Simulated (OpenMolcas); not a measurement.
Multiconfigurational calculation, with input and output: Pr⁴⁺

Pr⁴⁺, among 8 point charges of −1 e at 2.89 Å, cube (Oh), whose field is part of the energies. Computed at this level: state-averaged CASSCF, active space 1 electron in the shell 4f, basis ANO-RCC-VDZP, DKH2 scalar Hamiltonian, spin-orbit coupling by RASSI with atomic mean-field integrals (OpenMolcas).

Input:
```
&GATEWAY
Coord
1

Pr 0.0 0.0 0.0
Basis=ANO-RCC-VDZP
Group=XYZ
NoMove
AngMom=0.0 0.0 0.0
AMFI
XField
4 Angstrom 0
1.668542 1.668542 1.668542 -1.000000
1.668542 1.668542 -1.668542 -1.000000
1.668542 -1.668542 1.668542 -1.000000
1.668542 -1.668542 -1.668542 -1.000000
&SEWARD
&RASSCF
FileOrb=start.orb
Symmetry=2
Spin=2
nActEl=1 0 0
Inactive=15 12
Ras2=0 7
CIRoot=7 7 1
SDav=7
CIMx=300
Iter=120 100
PrWF=0.3
OrbListing=Nothing
MaxOrb=0
>>> COPY $Project.JobIph JOB001
&RASSI
NrOfJobIphs=1 7
1 2 3 4 5 6 7
IphNames
JOB001
EJob
SpinOrbit
DIPRint=1.0
SOCoupling=1000.0
Subsets=2
Property=9
'ANGMOM' 1 'ANGMOM' 2 'ANGMOM' 3 'MLTPL  1' 1 'MLTPL  1' 2 'MLTPL  1' 3
'AMFI' 1 'AMFI' 2 'AMFI' 3
SOProperty=3
'ANGMOM' 1 'ANGMOM' 2 'ANGMOM' 3
```

The file start.orb holds starting orbitals from an earlier step. A driver script formed the levels outside the program, from RASSI's spin-orbit matrix and the active-space energies, averaged over the components of each term or state.

Output (extracts):
```
--- SEWARD ---
Basis set label: PR.ANO-RCC...7S6P4D2F1G.

      Electronic valence basis set:
      ------------------
      Associated Effective Charge  59.000000 au
      Associated Actual Charge     59.000000 au
      Nuclear Model: Point charge

      Shell  nPrim  nBasis  Cartesian Spherical Contaminant
         s      25       7        X
         p      22       6        X
         d      15       4                 X
         f      11       2                 X
         g       4       1                 X
                  Relativistic Douglas-Kroll-Hess integrals:
                    - DKH order of Hamiltonian: 2
                    - DKH order of Properties : 0
                  Atomic mean-field integrals
--- RASSCF ---
Wave function specifications:
      -----------------------------

      Number of closed shell electrons          54
      Number of electrons in active shells       1
      Max number of holes in RAS1 space          0
      Max nr of electrons in RAS3 space          0
      Number of inactive orbitals               27
      Number of active orbitals                  7
      Number of secondary orbitals              34
      Spin quantum number                      0.5
      State symmetry                             2
Orbital specifications:
      -----------------------

      Symmetry species                           1   2
                                                ag  au
      Frozen orbitals                            0   0
      Inactive orbitals                         15  12
      Active orbitals                            0   7
      RAS1 orbitals                              0   0
      RAS2 orbitals                              0   7
      RAS3 orbitals                              0   0
      Secondary orbitals                        21  13
      Deleted orbitals                           0   0
      Number of basis functions                 36  32
      Number of CSFs                             7
      Number of root(s) required                 7
      Iter CI   SX   CI       RASSCF       Energy    max ROT     max BLB   max BLB  Level Ln srch  Step   QN
          iter iter root      energy       change     param      element    value   shift minimum  type update
 Nr of preliminary CI iterations:   1
      Total energies have been shifted. Add                -9000.00 au
        1   1    7    0  -232.65690210    0.00E+00   1.77E-01*  12  25 2 -4.50E-01*  0.00   0.00    SX    NO
        2   1    6    0  -232.95194226   -2.95E-01* -7.04E-02   12  25 1  8.94E-02*  0.07   0.00    SX    NO
        3   1    5    0  -232.96144467   -9.50E-03* -3.19E-02   12  25 2 -1.70E-02*  0.00   0.00    SX    NO
        4   1    5    0  -232.96243230   -9.88E-04* -1.45E-02   12  25 1  8.18E-03*  0.03   0.00    SX    NO
        5   1    5    0  -232.96260310   -1.71E-04*  8.28E-03   12  25 1 -3.21E-03*  0.02   0.67    QN   YES
        6   1    5    0  -232.96265645   -5.34E-05*  4.35E-03   13  26 1 -4.59E-04*  0.02   0.90    QN   YES
        7   1    4    0  -232.96265774   -1.29E-06*  1.97E-03   11  24 1  6.77E-04*  0.02   0.54    LS   YES
        8   1    4    0  -232.96266077   -3.03E-06* -2.95E-04   12  25 1  1.87E-04*  0.02   1.01    QN   YES
        9   1    4    0  -232.96266091   -1.48E-07* -1.56E-05   12  16 2 -3.50E-05   0.02   0.99    QN   YES
       10   1    4    0  -232.96266092   -2.66E-09   1.53E-05   12  16 2 -1.73E-05   0.02   2.01    QN   YES
      Convergence after 10 iterations
       11   1    4    0  -232.96266092   -8.44E-10   1.53E-05   15  16 1 -4.34E-07   0.02   2.01    QN   YES
      Natural orbitals and occupation numbers for root  1
      sym 2:  -0.000000   0.000000  -0.000000   0.000000   0.000000   1.000000  -0.000000
      Natural orbitals and occupation numbers for root  2
      sym 2:   1.000000   0.000000  -0.000000   0.000000   0.000000   0.000000  -0.000000
      Natural orbitals and occupation numbers for root  3
      sym 2:  -0.000000   0.000000  -0.000000   1.000000   0.000000  -0.000000   0.000000
::    RASSCF root number  1 Total energy:  -9232.96287605
::    RASSCF root number  2 Total energy:  -9232.96287605
::    RASSCF root number  3 Total energy:  -9232.96287605
::    RASSCF root number  4 Total energy:  -9232.96263370
::    RASSCF root number  5 Total energy:  -9232.96263370
::    RASSCF root number  6 Total energy:  -9232.96263370
::    RASSCF root number  7 Total energy:  -9232.96209718
--- RASSI ---
SPIN-FREE ENERGIES:
  (Shifted by EMIN (a.u.) =      -9232.9628760513)

 SF State       Relative EMIN(au)   Rel lowest level(eV)    D:o, cm**(-1)      L_eff

     1             0.0000000000        0.0000000000              0.0000         3.0
     2             0.0000000000        0.0000000000              0.0000         3.0
     3             0.0000000000        0.0000000000              0.0000         3.0
     4             0.0002423550        0.0065948162             53.1908         3.0
     5             0.0002423550        0.0065948162             53.1908         3.0
     6             0.0002423550        0.0065948162             53.1908         3.0
     7             0.0007788689        0.0211941024            170.9420         3.0
     Dipole printing threshold changed to   1.00000000E+00
Eigenvalues of complex Hamiltonian:
   -----------------------------------
  (Shifted by EMIN (a.u.) =      -9232.9628760513)

 SO State       Relative EMIN(au)   Rel lowest level(eV)    D:o, cm**(-1)     J-value

     1            -0.0080993347        0.0000000005              0.0000         2.2
     2            -0.0080993347        0.0000000000              0.0000         1.7
     3            -0.0080993347        0.0000000000              0.0000         1.7
     4            -0.0080993347        0.0000000005              0.0000         2.2
     5            -0.0077207644        0.0103014235             83.0866         2.0
     6            -0.0077207644        0.0103014235             83.0866         2.0
     7             0.0061374892        0.3874037142           3124.6217         2.8
     8             0.0061374892        0.3874037142           3124.6217         2.8
     9             0.0062963682        0.3917270338           3159.4916         2.9
    10             0.0062963682        0.3917270338           3159.4916         2.9
    11             0.0062963682        0.3917270334           3159.4916         2.7
    12             0.0062963682        0.3917270334           3159.4916         2.7
    13             0.0066951423        0.4025782278           3247.0124         2.8
    14             0.0066951423        0.4025782278           3247.0124         2.8
Weights of the five most important spin-orbit-free states for each spin-orbit state.

 SO State  Total energy (au)           Spin-free states, spin, and weights
 -------------------------------------------------------------------------------------------------------
    1        -0.008099       2 0.5  0.3303    3 0.5  0.3192    4 0.5  0.1678    5 0.5  0.1263    6 0.5  0.0554
    2        -0.008099       1 0.5  0.4327    6 0.5  0.1776    3 0.5  0.1147    5 0.5  0.1066    2 0.5  0.1032
    3        -0.008099       1 0.5  0.4327    6 0.5  0.1775    3 0.5  0.1145    5 0.5  0.1067    2 0.5  0.1034
    4        -0.008099       2 0.5  0.3305    3 0.5  0.3190    4 0.5  0.1678    5 0.5  0.1263    6 0.5  0.0553
    5        -0.007721       7 0.5  0.4104    6 0.5  0.1965    5 0.5  0.1965    4 0.5  0.1965    2 0.5  0.0000
    6        -0.007721       7 0.5  0.4104    6 0.5  0.1965    5 0.5  0.1965    4 0.5  0.1965    2 0.5  0.0000
    7         0.006137       1 0.5  0.3333    3 0.5  0.3333    2 0.5  0.3333    6 0.5  0.0000    5 0.5  0.0000
    8         0.006137       1 0.5  0.3333    3 0.5  0.3333    2 0.5  0.3333    6 0.5  0.0000    5 0.5  0.0000
    9         0.006296       6 0.5  0.3372    1 0.5  0.2313    5 0.5  0.1931    4 0.5  0.1203    3 0.5  0.0659
   10         0.006296       6 0.5  0.3337    1 0.5  0.2316    5 0.5  0.1947    4 0.5  0.1221    3 0.5  0.0638
   11         0.006296       4 0.5  0.3116    5 0.5  0.2390    2 0.5  0.1789    3 0.5  0.1691    6 0.5  0.1000
   12         0.006296       4 0.5  0.3134    5 0.5  0.2406    2 0.5  0.1807    3 0.5  0.1670    6 0.5  0.0965
```

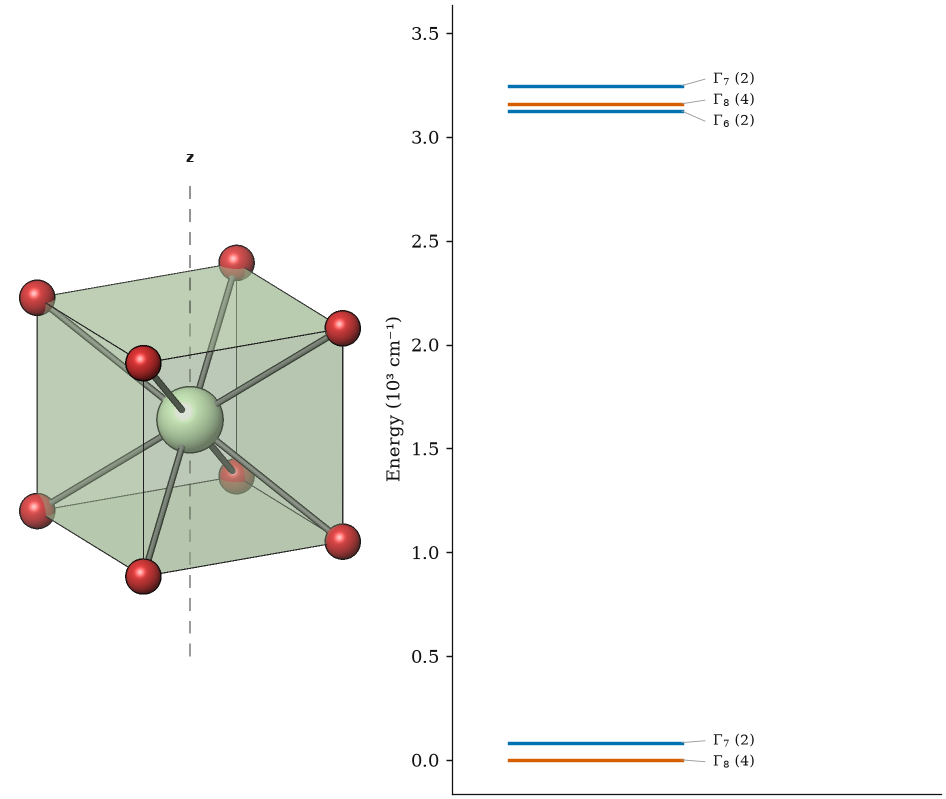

Pr⁴⁺ (4f) among 8 point charges of −1 e at 2.89 Å, arranged as: cube (Oh), with its levels. Labels give the representation in O, Td, D4 or D3 as the site allows (double group for half-integer spin) where it could be assigned and, in brackets, the degeneracy; spin-free states, where drawn, share the zero of the spin-orbit levels. The ground level is Γ₈, 4-fold degenerate, 100 % from states of spin multiplicity 2, effective J = 2.50, with |mJ| = 1/2 the largest share (50 %). The next level lies at 83 cm⁻¹ (Γ₇). The lowest J multiplet spreads over 83 cm⁻¹.

Key numbers:

- outcome: converged
- energy of the lowest spin-free term: −9232.96288 hartree
- energy of the lowest spin-orbit level: −9232.97098 hartree
- largest spread among components of a term: 0.0 cm⁻¹
- hardware: 1 CPU thread, shared host
- wall time: 2.3 s

Notes:

Limits: point charges have no covalency.
